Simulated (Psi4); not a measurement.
**wB97X-V/aug-cc-pVDZ run of C2H2O (ethenone)**

Aim: the vertical ionisation energy of C2H2O (ethenone) at wB97X-V/aug-cc-pVDZ, from 2 runs. 

Program for the calculation: Psi4 1.11.

6 further runs of the same task are left out: 5 that didn't finish, 1 set aside as unsound or not needed.

**What was measured.**

NIST CCCBDB quotes, for the gas: dipole moment 1.42 D.

How close the calculation comes is told below.

## (1) Starting point

The species is C2H2O (5 atoms), meant as a singlet with charge 0. SMILES: `C=C=O`. The coordinates come from a PBE0-D4/def2-TZVP relaxation.

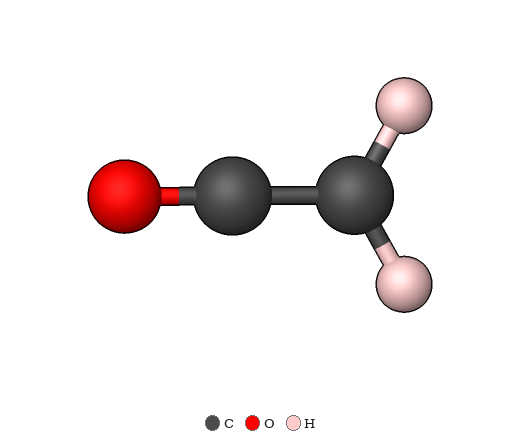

The structure, seen from a chosen angle (carbon dark grey, oxygen red, hydrogen pink).

## (2) A single-point energy at wB97X-V/aug-cc-pVDZ

The input, c2h2o.dat:

```
memory 1.6 GB

molecule system {
  0 1
  C     -0.361800     0.279000    -0.270700
  C      0.535300    -0.429800     0.362500
  O      1.329000    -1.057000     0.922700
  H     -1.204100    -0.217300    -0.729100
  H     -0.248500     1.351400    -0.326800
  symmetry c1
  no_reorient
  no_com
}

set basis aug-cc-pVDZ
set puream true
set e_convergence 1e-09
set d_convergence 1e-08
set scf_type pk
set dft_radial_points 99
set dft_spherical_points 590

E, wfn = energy('wb97x-v', return_wfn=True)
print_variables()
```

Command:

```console
$ psi4 c2h2o.dat c2h2o.out -n 1
```

c2h2o.out, shortened:

```text
[...]
  Running in c1 symmetry.
[...]
  Nuclear repulsion =   58.789494011643441
[...]
  Multiplicity = 1
[...]
  Nalpha       = 11
  Nbeta        = 11
[...]
    Number of basis functions: 87
[...]
   @RKS iter   1:  -152.44383431113914   -6.46128e-01   6.03697e-03 DIIS/ADIIS
[...]
   @RKS iter  11:  -152.56976999441659   -6.39488e-12   3.79939e-09 DIIS
[...]
    Orbital Energies [Eh]
    ---------------------
    Doubly Occupied:
       1A    -19.303805     2A    -10.417764     3A    -10.292319
       4A     -1.262315     5A     -0.915558     6A     -0.662645
       7A     -0.607734     8A     -0.605316     9A     -0.575774
      10A     -0.515978    11A     -0.347034
[...]
  @RKS Final Energy:  -152.56976999441659
   => Energetics <=
    Nuclear Repulsion Energy =             58.7894940116434412
    One-Electron Energy =                -322.3204385046477682
    Two-Electron Energy =                 124.9263163412828419
    DFT Exchange-Correlation Energy =     -14.0553138861139519
    Empirical Dispersion Energy =           0.0000000000000000
    VV10 Nonlocal Energy =                  0.0901720434188503
    Total Energy =                       -152.5697699944165890
[...]
 Multipole Moments:
 ------------------------------------------------------------------------------------
     Multipole            Electronic (a.u.)      Nuclear  (a.u.)        Total (a.u.)
 ------------------------------------------------------------------------------------
 L = 1.  Multiply by 2.5417464519 to convert [e a0] to [Debye]
 Dipole X            :        -19.7121835           19.3137569           -0.3984266
 Dipole Y            :         15.8610566          -15.5462099            0.3148467
 Dipole Z            :        -13.2758935           12.9947017           -0.2811918
 Magnitude           :                                                    0.5804663
[...]
```

Wall time 1.9 min (1 thread of Intel Xeon Platinum 8259CL at 2.50GHz (Skylake/Cascade Lake), shared host); peak memory 1.1 GiB.

## (3) The doublet cation, same level

The input, c2h2o.xyz:

```xyz
5
C2H2O
C     -0.361800     0.279000    -0.270700
C      0.535300    -0.429800     0.362500
O      1.329000    -1.057000     0.922700
H     -1.204100    -0.217300    -0.729100
H     -0.248500     1.351400    -0.326800
```

The input, run.py:

```python
import psi4

psi4.set_memory('1600 MB')
psi4.set_num_threads(1)
psi4.core.set_output_file('output.dat', False)

with open('c2h2o.xyz') as f:
    atoms = ''.join(f.readlines()[2:])
m = psi4.geometry('1 2\n' + atoms + 'symmetry c1\nno_reorient\nno_com')

psi4.set_options({
    'basis': 'aug-cc-pVDZ',
    'reference': 'uks',
    'puream': True,
    'e_convergence': 1e-09,
    'd_convergence': 1e-08,
    'scf_type': 'pk',
    'dft_radial_points': 99,
    'dft_spherical_points': 590,
    'maxiter': 100,
})

E = psi4.energy('wb97x-v')
print(f'total energy {E:.8f} hartree = {E * 27.211386:.5f} eV')
```

Command:

```console
$ python run.py
```

output.dat, shortened:

```text
[...]
  Running in c1 symmetry.
[...]
  Nuclear repulsion =   58.789494011643441
[...]
  Multiplicity = 2
[...]
  Nalpha       = 11
  Nbeta        = 10
[...]
    Number of basis functions: 87
[...]
   @UKS iter   1:  -152.16194957775087   -3.64243e-01   3.56356e-03 DIIS/ADIIS
[...]
   @UKS iter  14:  -152.21197910697086   -2.41585e-12   4.93577e-09 DIIS
[...]
   @S^2 Observed:                7.617372892E-01
[...]
    Orbital Energies [Eh]
    ---------------------
    Alpha Occupied:
       1A    -19.642387     2A    -10.738182     3A    -10.649625
       4A     -1.577858     5A     -1.261406     6A     -0.969300
       7A     -0.917346     8A     -0.915662     9A     -0.896638
      10A     -0.819610    11A     -0.695933
    Alpha Virtual:
      12A     -0.237784    13A     -0.165757    14A     -0.135121
      15A     -0.085455    16A     -0.079355    17A     -0.065674
      18A     -0.033048    19A     -0.025386    20A     -0.022875
      21A     -0.014811    22A     -0.003519    23A      0.013778
      24A      0.035998    25A      0.068835    26A      0.081777
[...]
  @UKS Final Energy:  -152.21197910697086
   => Energetics <=
    Nuclear Repulsion Energy =             58.7894940116434412
    One-Electron Energy =                -315.3867247882237734
    Two-Electron Energy =                 118.1843563224058897
    DFT Exchange-Correlation Energy =     -13.8864452608611142
    Empirical Dispersion Energy =           0.0000000000000000
    VV10 Nonlocal Energy =                  0.0873406080646969
    Total Energy =                       -152.2119791069708299
[...]
 Multipole Moments:
 ------------------------------------------------------------------------------------
     Multipole            Electronic (a.u.)      Nuclear  (a.u.)        Total (a.u.)
 ------------------------------------------------------------------------------------
 L = 1.  Multiply by 2.5417464519 to convert [e a0] to [Debye]
 Dipole X            :        -19.3824972           19.3137569           -0.0687403
 Dipole Y            :         15.5876104          -15.5462099            0.0414005
 Dipole Z            :        -13.0721749           12.9947017           -0.0774732
 Magnitude           :                                                    0.1115407
[...]
```

Standard output:

```text
total energy -152.21197911 hartree = -4141.89892 eV
```

It took 2.7 min on 1 thread of Intel Xeon Platinum 8259CL at 2.50GHz (Skylake/Cascade Lake), shared host; peak memory 1.1 GiB.

## (4) Outcome

At wB97X-V/aug-cc-pVDZ:

```
                                          quantity          value
                       singlet C2H2O: total energy  -152.56977 Eh
                      singlet C2H2O: dipole moment         1.48 D
                        singlet C2H2O: HOMO energy       -9.44 eV
                        singlet C2H2O: LUMO energy        0.94 eV
                      singlet C2H2O: HOMO–LUMO gap       10.39 eV
                      doublet cation: total energy  -152.21198 Eh
doublet cation: HOMO energy (highest over α and β)      -18.94 eV
 doublet cation: LUMO energy (lowest over α and β)      -10.07 eV
                              doublet cation: ⟨S²⟩          0.762
vertical ionisation energy (to the doublet cation)       9.736 eV
```

The vertical ionisation energy comes to 9.74 eV (225 kcal/mol). −ε(HOMO) before ionisation, 9.44 eV, is 0.29 eV below this ionisation energy. At wB97X-V/aug-cc-pVDZ: Experiment gives 1.42 D for the dipole moment (NIST CCCBDB), so the computed value is 0.06 D (4 %) too high.
